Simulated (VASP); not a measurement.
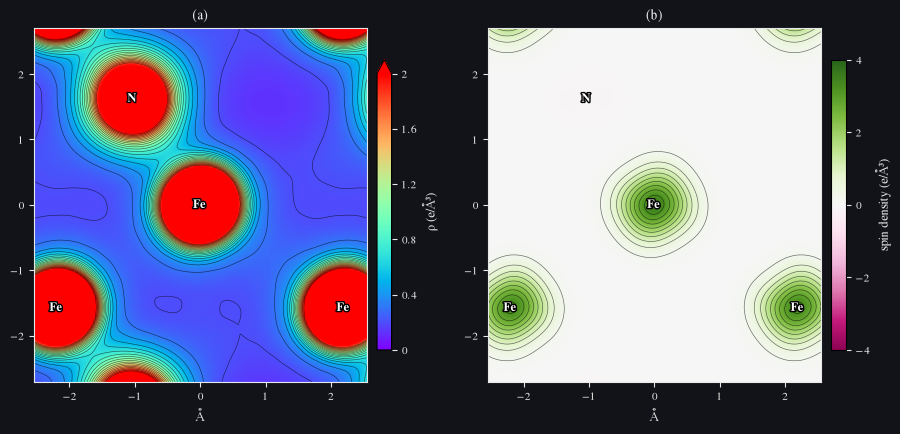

Figure. Fe₃N. (a) valence charge density (pseudo); (b) spin density (up minus down) on the (001) plane of the conventional cell.

Space group P1; changed on purpose from its base cell (atoms moved at random by about 0.05 A); not relaxed (largest force 1.3 eV/Å); computed pressure about −6 GPa in this cell; spin-polarised.

Computed with VASP 6.6.1, VASP Kohn-Sham DFT of a periodic cell, PBE, VASP PAW PBE potentials, recommended.

Core electrons are frozen (PAW), and the valence fields are smoothed inside the atomic spheres.

**Interpret the plot.**

Atoms in the plane: Fe and N. Fe–N (1.93 Å): the density is about 0.66 e/Å³ at the midpoint. Between the atoms the lowest density in this plane is 0.13 e/Å³. The spin density sits on Fe: +2.3 μB and +2.1 μB (×5) in one cell of 8 atoms, with smaller moments on N (up to −0.07 μB): parallel moments (a ferromagnetic arrangement) in this solution. The cell of the calculation (8 atoms) carries 12.7 μB of net spin moment.

Cost: the PBE single point behind this (8 atoms in its input) took 43 min of wall time on one MPI rank of Intel Xeon Platinum 8375C (Ice Lake). The command was `mpirun -np 1 vasp_std > vasp.out`. The host was shared with other jobs, which can slow a run.
